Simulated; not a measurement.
# G0W0 on several functionals: ZrO2 (P4_2/nmc)

Aim: G0W0 for ZrO2 (P4_2/nmc) on several starting functionals, at one mesh, band count and screening cutoff.

Calculated with an electronic-structure code; G0W0 on several functionals, plane waves, PAW.

In doubt: masses and optical values from hybrid runs of this build are listed as unsure (steps 3, 4), which bears on the screening that GW takes from such a start.

## Step 1: The structure

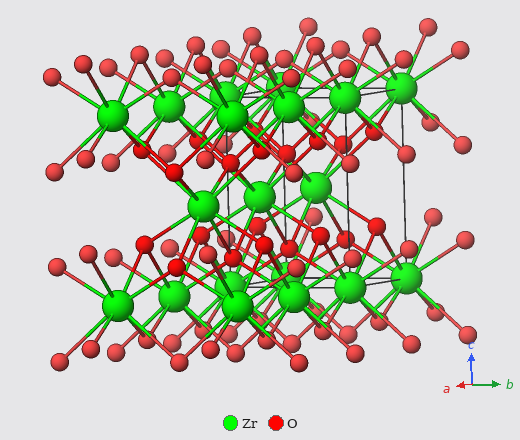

The cell as given, slightly off an axis (zirconium green, oxygen red). 3×1×1 cells are drawn. Some periodic images of atoms are drawn too.

The cell and positions come from the Crystallography Open Database and are kept as given unless a step says otherwise. This is not the form that ZrO2 usually takes at ambient conditions.

## Step 2: G0W0 on PBE

Now the one-shot GW correction: screening in the RPA, then the self-energy of the levels asked for. This step takes PAW set soft_1 files.

This step: G0W0 on PBE, plane waves, PAW; PAW set soft_1.

input.yaml reads:

```yaml
crystal:
  lattice:
    - [3.5961, 0.0, 0.0]
    - [0.0, 3.5961, 0.0]
    - [0.0, 0.0, 5.177]
  atoms:
    - { symbol: Zr, position: [0.0, 0.0, 0.0] }
    - { symbol: Zr, position: [0.5, 0.5, 0.5] }
    - { symbol: O, position: [0.0, 0.5, 0.203] }
    - { symbol: O, position: [0.0, 0.5, 0.703] }
    - { symbol: O, position: [0.5, 0.0, 0.297] }
    - { symbol: O, position: [0.5, 0.0, 0.797] }
kpoints:
  mp_grid: { grid: [6, 6, 4] }
hamiltonian:
  xc: pbe
  pseudopotentials: { kind: paw, paw: { folder: soft_1 } }
scf:
  occupations: { method: fixed }
gw:
  n_empty_bands: 246
  ecut_chi: 138
  qp_bands: [v2, c2]
  qp_kpoints: band_edges
  screening: { model: contour_deformation }
```

Launch:

```bash
> dft run input.yaml --threads 3 --pin off --max-ram 92160MiB --backend cuda --events-out ev --progress --plain --runs-dir out --devices 1 --max-vram 13GiB
```

Numbers of over 12 decimals in the logs are rounded to 6 here.

The program printed:

```text
GPUs: using 1 of 1 available (devices: 1).
Engine: dft, x86_64-unknown-linux-gnu
Pseudopotentials: kind: paw
Pseudopotential: Zr, paw, valence charge 12, recommended cutoff 420 eV (normal), soft_1/Zr.paw
Pseudopotential: O, paw, valence charge 6, recommended cutoff 420 eV (normal), soft_1/O.paw
Functional definition: PBE
  parameter kappa = 0.804
  parameter beta = 0.066725
  exchange = pbe_x(kappa = kappa, mu = beta*pi^2/3)
  correlation = pbe_c(beta = beta)
device memory: the entry about to start is reckoned to put 0.9 GiB on a device that reports 53.8 GiB free (of which the cap on the GPU budget leaves the run 13.0 GiB)
GPU FFT provider: cuFFT
GPU libraries: cuBLAS 13.8.2, cuFFT 12.4.0, cuSOLVER 12.3.4
Crystal: 6 atoms, lattice volume = 66.949 Å³
Basis set: ecut = 420 eV, 1297 PW (Γ)
Bands: 30, of which v1, the nominal top of the filled ones, is band 24 counted from 1 (23 counted from 0)
Symmetry: 16 space group operations
Space group: P42/nmc (ITA 137), of the structure as read, at distance tolerance 4.1e-5 Å
k-points: 30 of 144
Non-local potential: Zr, projectors of the file, l = 0: 3, l = 1: 2, l = 2: 2, l = 3: 1
Non-local potential: O, projectors of the file, l = 0: 2, l = 1: 2, l = 2: 1
PAW form: soft (Blöchl's): semilocal exchange-correlation on the pseudo side does not see the compensation charge
PAW one-centre angular grid: Zr, 590 points (default); XC on 64 Gauss nodes
PAW one-centre angular grid: O, 110 points (default); XC on 64 Gauss nodes
Initial density: superposition of atomic densities (chi_scale 0.1, normalization cell, long waves kept (reshape's long-wave potential 0.00 eV rms))
Initial wavefunctions: pseudopotential atomic-orbital guess
GPU buffer pool allocated for 22500 grid points (all kernels)
GPU transforms: local potential and band sums: pruned to the plane-wave sphere, on 25×25×36
Functional: x = pbe(κ = 0.804, μ = 0.219515), c = pbe(β = 0.066725)
SCF iter   1: F=—  HF=-10648.066601 eV  |F-HF|=—  |Δ(HF+E_count)|=         —  Δρ=5.97e-2  dr2=2.22e0  ethr=3.10e-3  ⟨swp⟩=4.0  Hψ=3418  notcnv=0  defer=65
preconditioner: auto → Resta (q_TF=auto, 2.581 Å⁻¹)  ε∞=4.2  [insulator: Δε(μ)=4.253 eV  Ē_g=16.942 eV  n_scr=20 (ndim 8)  ℏωp=30.1 eV  f_vac=0.000  ε∞_Penn≈4.2]
SCF iter   2: F=—  HF=-10647.873228 eV  |F-HF|=—  |Δ(HF+E_count)|=   1.93e-1  Δρ=3.41e-2  dr2=5.39e-1  ethr=3.10e-3  ⟨swp⟩=2.3  Hψ=1535  notcnv=0  defer=88
SCF iter   3: F=—  HF=-10647.878326 eV  |F-HF|=—  |Δ(HF+E_count)|=   5.10e-3  Δρ=1.47e-2  dr2=1.74e-1  ethr=1.12e-3  ⟨swp⟩=2.1  Hψ=1277  notcnv=0  defer=106
SCF iter   4: F=—  HF=-10647.869579 eV  |F-HF|=—  |Δ(HF+E_count)|=   8.75e-3  Δρ=3.24e-3  dr2=6.32e-3  ethr=3.62e-4  ⟨swp⟩=2.0  Hψ=1381  notcnv=0  defer=119
SCF iter   5: F=—  HF=-10647.875527 eV  |F-HF|=—  |Δ(HF+E_count)|=   5.95e-3  Δρ=6.39e-4  dr2=2.56e-4  ethr=1.32e-5  ⟨swp⟩=2.0  Hψ=1255  notcnv=0  defer=120
SCF iter   6: F=—  HF=-10647.875926 eV  |F-HF|=—  |Δ(HF+E_count)|=   3.99e-4  Δρ=1.41e-4  dr2=9.46e-6  ethr=5.32e-7  ⟨swp⟩=2.3  Hψ=1462  notcnv=0  defer=119
SCF iter   7: F=-10647.875938 eV  HF=-10647.875938 eV  |F-HF|=3.76e-7  |Δ(HF+E_count)|=   1.25e-5  Δρ=1.60e-5  dr2=8.50e-8  ethr=2.08e-10  ⟨swp⟩=8.3  Hψ=4063  notcnv=0
SCF 1 converged in 7 iterations: F = -10647.875938 eV  dr2 = 8.50e-8
  greatest PAW one-centre occupation: 0.997 electrons in one spin orbital (limit 2), on the Zr atom at site 1 (counted from 0), in its partial waves of l = 0
device memory: the entry about to start is reckoned to put 0.9 GiB (of the 1.0 GiB reckoned in all, the device holds 0.1 GiB already) on a device that reports 52.4 GiB free (of which the cap on the GPU budget leaves the run 12.9 GiB)
NSCF: frozen V_eff on 30 k-points, pencils in batches of 32, up to order 120
the band table was solved once the SCF had ended and its energy, with any forces and stress, was formed, with the checks that follow a solve (3761 applications of the Hamiltonian). They found nothing against the state; the energy, forces and stress were not computed again (output.eigenvalues in the input reference)
device memory: the entry about to start is reckoned to put 4.1 GiB on a device that reports 52.5 GiB free (of which the cap on the GPU budget leaves the run 13.0 GiB)
NSCF: frozen V_eff on 30 k-points
G₀W₀ screening: q 1/30
[... further progress lines ...]
SCF converged after 7 iterations
Free energy (F): -10647.875938 eV
Harris-Foulkes:  -10647.875938 eV  (|F-HF|=3.76e-7)
Internal energy: -10647.875938 eV  (E = F + TS)
E sigma→0 (E₀):  -10647.875938 eV
Fermi energy:    11.253688 eV
--- Per-component energies (eV) ---
  E_band       = -138.525069
  E_kinetic    = 1313.152429
  E_local      = -2271.387767  (includes V_loc(G=0)·N_el)
  E_nonlocal   = 353.001889
  E_hartree    = 782.455626
  E_xc         = -600.686744
  E_vxc        = -737.499432  (∫ρ·V_xc dr)
  E_paw        = -6577.544049  (= ΣΔE_a)
  E_vpaw       = -360.709633  (= ΣTr[D̂ρ^β])
  E_aug_tail   = 0.003083  (compensation charges beyond the density's cutoff)
  E_ewald      = -3646.870405
  E_smearing   = -0.000000  (= −TS)
  E_closure    = 0.000000  (closes the sum)
  Σ components = -10647.875938   (vs F -10647.875938, Δ=0.00e0)
--- Band table (eV; the first three rows and the last of 30) ---
  k-point 0: bands = [... 20 lower, 10.7261, 11.1513, 11.1513, 11.1525, 15.2875, 15.8091, 16.3964, 16.5370, ... 2 higher]
  k-point 1: bands = [... 20 lower, 10.4525, 10.4525, 11.1948, 11.1948, 15.4443, 16.0377, 16.3216, 16.4662, ... 2 higher]
  k-point 2: bands = [... 20 lower, 10.7685, 10.7685, 11.2379, 11.2379, 15.8545, 15.8545, 16.4267, 16.4267, ... 2 higher]
  k-point 29: bands = [... 20 lower, 9.8833, 9.8833, 11.2334, 11.2334, 16.4407, 16.4407, 16.8489, 16.8489, ... 2 higher]
--- G₀W₀: contour deformation, 6 samples at zero and on the imaginary axis and 1 off it, 144 q-points, 246 empty bands' worth ---
  eigenvalues of the whole cell's RPA ε∞ on this k-mesh (on a slab, of 1 + 4πα/V) = 4.9468, 5.5113, 5.5113; static W/v taken at q = 0 is 0.188196
  bands read: the sum over 270 bands ends inside a degenerate multiplet in 2 slots, whose members it reads at an even weight; the widest, k=29: bands 269 to 272 (counted from 1) at 2/4 each
  gw.qp_kpoints: band_edges: 25 of 30 stored k-points solved, in 1 pass; an edge of the gap read off the rows below is read off those points alone
    valence top: of the k-points left out ik 19 came nearest to being solved in a further pass, in band 23 (counted from 1, as in the quasiparticle table): it holds the edge there only if its correction is more favourable than any solved in that band by at least 0.525 eV; those differ by 0.111 eV
    conduction bottom: of the k-points left out ik 11 came nearest to being solved in a further pass, in band 26 (counted from 1, as in the quasiparticle table): it holds the edge there only if its correction is more favourable than any solved in that band by at least 0.477 eV; those differ by 0.183 eV
    ik  band        ε_KS         Σx   Σc(E_QP)       V_xc       Z   E_QP_lin       E_QP  E_QP is
     0    23     11.1513   -25.7329     4.4745   -20.7168  0.7573    10.6062    10.6097  root
     0    24     11.1525   -26.3291     4.5828   -21.2171  0.7579    10.6201    10.6234  root
     0    25     15.2875   -10.5972    -5.4032   -16.9500  0.8039    16.2466    16.2372  root
     0    26     15.8091   -11.0421    -5.0164   -16.9433  0.7967    16.7023    16.6939  root
     1    23     11.1948   -25.8157     4.4780   -20.8052  0.7571    10.6589    10.6623  root
     1    24     11.1948   -25.8157     4.4780   -20.8052  0.7571    10.6589    10.6623  root
     1    25     15.4443   -10.6212    -5.4908   -17.0804  0.8018    16.4230    16.4128  root
     1    26     16.0377   -11.3616    -5.1147   -17.4059  0.7928    16.9771    16.9674  root
     2    23     11.2379   -25.8924     4.4816   -20.8877  0.7569    10.7115    10.7147  root
     2    24     11.2379   -25.8924     4.4816   -20.8877  0.7569    10.7115    10.7147  root
     2    25     15.8545   -10.7153    -5.7227   -17.4550  0.7958    16.8839    16.8714  root
     2    26     15.8545   -10.7153    -5.7227   -17.4550  0.7958    16.8839    16.8714  root
     3    23     11.0828   -25.7529     4.4231   -20.7918  0.7590    10.5414    10.5448  root
     3    24     11.2085   -26.3802     4.5790   -21.2772  0.7581    10.6813    10.6845  root
     3    25     15.7242   -11.6163    -5.2344   -17.8407  0.7955    16.7250    16.7142  root
     3    26     15.9590   -11.3868    -5.0512   -17.3603  0.7941    16.8906    16.8812  root
     4    23     10.7539   -25.0595     4.3427   -20.1469  0.7572    10.1800    10.1840  root
     4    24     11.0155   -25.7152     4.4869   -20.6818  0.7568    10.4655    10.4691  root
     4    25     15.7587   -11.3288    -5.3760   -17.7020  0.7959    16.7672    16.7559  root
     4    26     16.0871   -11.5722    -5.1224   -17.6459  0.7922    17.0487    17.0384  root
     5    23     10.8517   -25.3530     4.4102   -20.3829  0.7565    10.2880    10.2918  root
     5    24     11.0165   -25.6644     4.4862   -20.6293  0.7564    10.4639    10.4675  root
     5    25     15.8212   -10.7278    -5.6535   -17.3888  0.7972    16.8406    16.8286  root
     5    26     16.1268   -11.3262    -5.6432   -18.0169  0.7902    17.1880    17.1743  root
[...]
28    23     11.1409   -26.0860     4.4030   -21.1702  0.7613    10.6252    10.6282  root
    28    24     11.1409   -26.0860     4.4030   -21.1702  0.7613    10.6252    10.6282  root
    28    25     16.4174   -11.5626    -5.6556   -18.2729  0.7846    17.4869    17.4721  root
    28    26     16.4174   -11.5626    -5.6556   -18.2729  0.7846    17.4869    17.4721  root
    29    23     11.2334   -26.1837     4.4210   -21.2630  0.7609    10.7310    10.7337  root
    29    24     11.2334   -26.1837     4.4210   -21.2630  0.7609    10.7310    10.7337  root
    29    25     16.4407   -11.4270    -5.7915   -18.2860  0.7842    17.5237    17.5081  root
    29    26     16.4407   -11.4270    -5.7915   -18.2860  0.7842    17.5237    17.5081  root
```

Wall time 44 s (1 × NVIDIA H100 80GB HBM3 (shared by 6 runs) with 3 threads of AMD EPYC 7R13 (Zen 3), shared host); peak memory 1.5 GiB; 63 s of CPU time.

This step gave:

- bands summed: 270
- RPA ε∞ on this mesh (eigenvalues): 4.947, 5.511, 5.511
- plane waves in the screening matrix: 237
- q-points in the mesh: 144
- G0W0 gap on the mesh: 5.503 eV
- k of the valence top: 0.1667, 0.1667, 0
- k of the conduction bottom: 0, 0, 0
- starting gap on the mesh: 4.034 eV
- Z at the valence top: 0.7582
- Z at the conduction bottom: 0.8039
- least direct G0W0 gap on the computed points: 5.614 eV

The gap on the mesh goes from 4.03 eV to 5.50 eV, a correction of +1.47 eV. Between the two edge states, bare exchange in place of the xc potential would open the gap by 11.45 eV, and correlation takes back 9.98 eV.

## Step 3: G0W0 on HSE06

One-shot GW remembers its start. Another functional's orbitals and levels show by how much.

This step: G0W0 on HSE06, plane waves, PAW; PAW set soft_1.

input.yaml, as its differences from that of step 2:

```diff
@@ -15,3 +15,3 @@
 hamiltonian:
-  xc: pbe
+  xc: hse06
   pseudopotentials: { kind: paw, paw: { folder: soft_1 } }
```

The program printed:

```text
GPUs: using 1 of 1 available (devices: 1).
[...]
davidson cushion auto → on  (no smearing: the cushion is to keep the highest requested band from converging to the state above it; pin scf.eigensolver.cushion to override)
[...]
GPU FFT provider: cuFFT
GPU libraries: cuBLAS 13.8.2, cuFFT 12.4.0, cuSOLVER 12.3.4
Crystal: 6 atoms, lattice volume = 66.949 Å³
Basis set: ecut = 420 eV, 1297 PW (Γ)
Bands: 30, of which v1, the nominal top of the filled ones, is band 24 counted from 1 (23 counted from 0)
[... 1 set-up line as in the run before ...]
[...]
k-points: 30 of 144
[...]
GPU buffer pool allocated for 22500 grid points (all kernels)
[...]
SCF iter   1: F=—  HF=-10647.955919 eV  |F-HF|=—  |Δ(HF+E_count)|=         —  Δρ=5.85e-2  dr2=2.18e0  ethr=1.00e-1  ⟨swp⟩=3.5  Hψ=2630  notcnv=0
[...]
SCF iter   4: F=—  HF=-10647.881509 eV  |F-HF|=—  |Δ(HF+E_count)|=   8.60e-3  Δρ=3.12e-3  dr2=3.75e-3  ethr=8.74e-6  ⟨swp⟩=3.9  Hψ=4659  notcnv=0
eigensolver tolerance schedule: the retry pair's looser diagonalisation over-reported the residual by 0.12 of it (diagonalisation noise at 0.12 of the residual, at the tolerance the schedule requests for it); recorded, not acted on — ethr = c·dr2/N_el stays at c = 1.0e-1
SCF iter   5: F=-10647.882518 eV  HF=-10647.882783 eV  |F-HF|=2.66e-4  |Δ(HF+E_count)|=   1.27e-3  Δρ=6.97e-4  dr2=3.19e-4  ethr=7.81e-6  ⟨swp⟩=3.3  Hψ=2668  notcnv=0
SCF 1 stopped early in 5 iterations: F = -10647.882518 eV  dr2 = 3.19e-4
[...]
GPU FFT provider: cuFFT
GPU libraries: cuBLAS 13.8.2, cuFFT 12.4.0, cuSOLVER 12.3.4
[...]
Free energy (F): -10652.233154 eV
Frozen-core exchange: fock
[...]
Internal energy: -10652.233154 eV  (E = F + TS)
E sigma→0 (E₀):  -10652.233154 eV
Fermi energy:    10.206886 eV
[...]
--- Band table (eV; the first three rows and the last of 30) ---
  k-point 0: bands = [... 20 lower, 9.6952, 10.0805, 10.1123, 10.1123, 15.8866, 16.3878, 17.0372]
  k-point 1: bands = [... 20 lower, 9.3232, 9.3232, 10.1596, 10.1596, 16.0610, 16.6413, 17.0429]
  k-point 2: bands = [... 20 lower, 9.6488, 9.6488, 10.2069, 10.2069, 16.5185, 16.5185, 17.0807]
  k-point 29: bands = [... 20 lower, 8.7559, 8.7559, 10.2015, 10.2015, 17.1495, 17.1495, 17.5265]
  guard bands above this table: 3 of the run's 30 bands. The solve was not asked for them (output.publish_guard_bands: true or output.eigenvalues: true publishes all)
[...]
0    23     10.1123   -25.7750     4.0897   -21.8089  0.7912    10.2358    10.2359  root
     0    24     10.1123   -25.7750     4.0897   -21.8089  0.7912    10.2358    10.2359  root
     0    25     15.8866   -10.2224    -5.0677   -15.8677  0.8326    16.4666    16.4642  root
     0    26     16.3878   -10.4547    -4.7029   -15.7007  0.8282    16.9330    16.9309  root
     1    23     10.1596   -25.8548     4.0935   -21.8919  0.7911    10.2901    10.2902  root
     1    24     10.1596   -25.8548     4.0935   -21.8919  0.7911    10.2901    10.2902  root
     1    25     16.0610   -10.2539    -5.1377   -15.9756  0.8309    16.6475    16.6450  root
     1    26     16.6413   -10.7766    -4.7873   -16.1368  0.8250    17.2167    17.2143  root
[...]
29    23     10.2015   -26.2668     4.0622   -22.3674  0.7938    10.3641    10.3644  root
    29    24     10.2015   -26.2668     4.0622   -22.3674  0.7938    10.3641    10.3644  root
    29    25     17.1495   -10.9976    -5.3878   -17.0191  0.8170    17.7869    17.7833  root
    29    26     17.1495   -10.9976    -5.3878   -17.0191  0.8170    17.7869    17.7833  root
```

The job ended after 72 s (1 × NVIDIA H100 80GB HBM3 (shared by 6 runs) with 3 threads; peak memory 2 GiB).

This step gave:

| Property | Result |
| --- | --- |
| bands summed | 270 |
| RPA ε∞ on this mesh (eigenvalues) | 3.969, 4.309, 4.309 |
| plane waves in the screening matrix | 237 |
| q-points in the mesh | 144 |
| G0W0 gap on the mesh | 6.100 eV |
| k of the valence top | -0.5, -0.5, -0.5 |
| k of the conduction bottom | 0, 0, 0 |
| starting gap on the mesh | 5.680 eV |
| Z at the valence top | 0.7938 |
| Z at the conduction bottom | 0.8326 |
| least direct G0W0 gap on the computed points | 6.228 eV |

Against the run with 6×6×4 mesh, 246 empty bands, screening to 138 eV, PAW set soft_1 files on PBE, the gap moves by +0.60 eV, while the start moved by +1.65 eV.

## Step 4: G0W0 on PBE0

This step: G0W0 on PBE0, plane waves, PAW; PAW set soft_1.

input.yaml, as its differences from that of step 3:

```diff
@@ -15,3 +15,3 @@
 hamiltonian:
-  xc: hse06
+  xc: pbe0
   pseudopotentials: { kind: paw, paw: { folder: soft_1 } }
```

The program printed:

```text
GPUs: using 1 of 1 available (devices: 1).
[...]
GPU FFT provider: cuFFT
GPU libraries: cuBLAS 13.8.2, cuFFT 12.4.0, cuSOLVER 12.3.4
Crystal: 6 atoms, lattice volume = 66.949 Å³
Basis set: ecut = 420 eV, 1297 PW (Γ)
Bands: 30, of which v1, the nominal top of the filled ones, is band 24 counted from 1 (23 counted from 0)
[... 1 set-up line as in the run before ...]
[...]
k-points: 30 of 144
[...]
1    25     16.4376   -10.2382    -5.0120   -15.5720  0.8397    16.7600    16.7593  root
     1    26     17.0236   -10.7589    -4.6609   -15.7232  0.8343    17.3277    17.3271  root
[...]
29    23      9.8226   -26.2790     3.9457   -22.7639  0.8036    10.2520    10.2532  root
    29    24      9.8226   -26.2790     3.9457   -22.7639  0.8036    10.2520    10.2532  root
    29    25     17.5376   -10.9817    -5.2455   -16.6023  0.8270    17.9138    17.9128  root
    29    26     17.5376   -10.9817    -5.2455   -16.6023  0.8270    17.9138    17.9128  root
[key lines of the parts left out:]
Free energy (F): -10652.049451 eV
Fermi energy:    9.823399 eV
```

Elapsed: 67 s, on 1 × NVIDIA H100 80GB HBM3 (shared by 6 runs) with 3 threads; peak memory 2 GiB; 89 s of CPU time.

This step gave:

- bands summed: 270
- RPA ε∞ on this mesh (eigenvalues): 3.770, 4.072, 4.072
- plane waves in the screening matrix: 237
- G0W0 gap on the mesh: 6.323 eV
- k of the valence top: -0.5, -0.5, -0.5
- k of the conduction bottom: 0, 0, 0
- starting gap on the mesh: 6.437 eV
- least direct G0W0 gap on the computed points: 6.455 eV

Against the run with 6×6×4 mesh, 246 empty bands, screening to 138 eV, PAW set soft_1 files on HSE06, the gap moves by +0.22 eV, while the start moved by +0.76 eV.

## Step 5: Side by side

All on the 6×6×4 mesh with 246 empty bands and screening to 138 eV. Times are wall times on 1 × NVIDIA H100 80GB HBM3 (shared by 6 runs) with 3 threads of AMD EPYC 7R13 (Zen 3), shared host. The host was busy with other work, so they are no guide to cost.

```tsv
start	starting gap (eV)	shift (eV)	G0W0 gap (eV)	RPA ε∞ (harmonic mean)	Z (valence, conduction)	time
PBE	4.03	+1.47	5.50	5.31	0.76, 0.80	44 s
HSE06	5.68	+0.42	6.10	4.19	0.79, 0.83	72 s
PBE0	6.44	−0.11	6.32	3.97	0.80, 0.84	67 s
```

The parts of the quasiparticle energy at the two band edges (eV; QP = start + Σx + Σc − Vxc):

```tsv
run	edge	start	Σx	Σc	Vxc	Z	QP
PBE	valence top	11.25	-26.44	4.58	-21.34	0.76	10.73
PBE	conduction bottom	15.29	-10.60	-5.40	-16.95	0.80	16.24
HSE06	valence top	10.20	-26.27	4.06	-22.37	0.79	10.36
HSE06	conduction bottom	15.89	-10.22	-5.07	-15.87	0.83	16.46
PBE0	valence top	9.82	-26.28	3.95	-22.76	0.80	10.25
PBE0	conduction bottom	16.26	-10.21	-4.95	-15.47	0.84	16.58
```

For a hybrid start, Vxc holds its share of exact exchange.

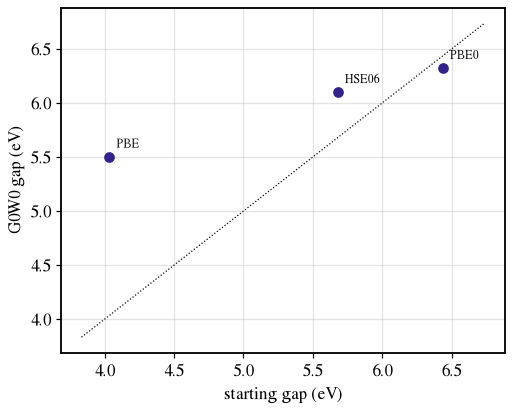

G0W0 gap against starting gap; on the dotted line the correction would vanish.

## Step 6: Summary of results

```
G0W0@PBE     : 5.50 eV (start 4.03 eV)
G0W0@HSE06   : 6.10 eV (start 5.68 eV)
G0W0@PBE0    : 6.32 eV (start 6.44 eV)
known limits : not at the basis limit; no spin-orbit coupling
```

The starting gaps span 2.40 eV and the G0W0 gaps 0.82 eV. Between PBE and PBE0, 0.82 eV of the 2.40 eV survives, 34 %. PBE0 screens less than PBE (ε∞ 3.97 against 5.31). Of the 0.82 eV by which its G0W0 gap is higher, the correlation part gives +1.09 eV, and exchange with the one-particle terms, which follow the orbitals, −0.27 eV. On PBE0 the correction is negative: that start lies above its own G0W0 value. The smallest correction, −0.11 eV, is on PBE0, the start nearest to reproducing itself. Bands and cutoff are finite, so the gap is not at the basis limit. The miss can reach some tenths of an eV and take either sign; the mesh is an error of its own. The many-body steps are scalar-relativistic: spin-orbit coupling is not in them.

[Paths, hosts, dates, memory and timing lines, banners, echoed tables and standing remarks are left out of the program output.]

[Logs are printed without paths, hosts, clocks, repeated set-up lines and the standing remarks that a program may print on its own settings, such as how far it seeks lower states.]

[Runs of the session that timed out or met a known fault of the program may be left out.]

[Cells called generated may have been cut or substituted from an entry of the Crystallography Open Database or the Materials Project.]

[Hosts, paths, dates, database ids (printed as entryN), source tags and the programs' standing remarks are cut or masked in the printed files.]
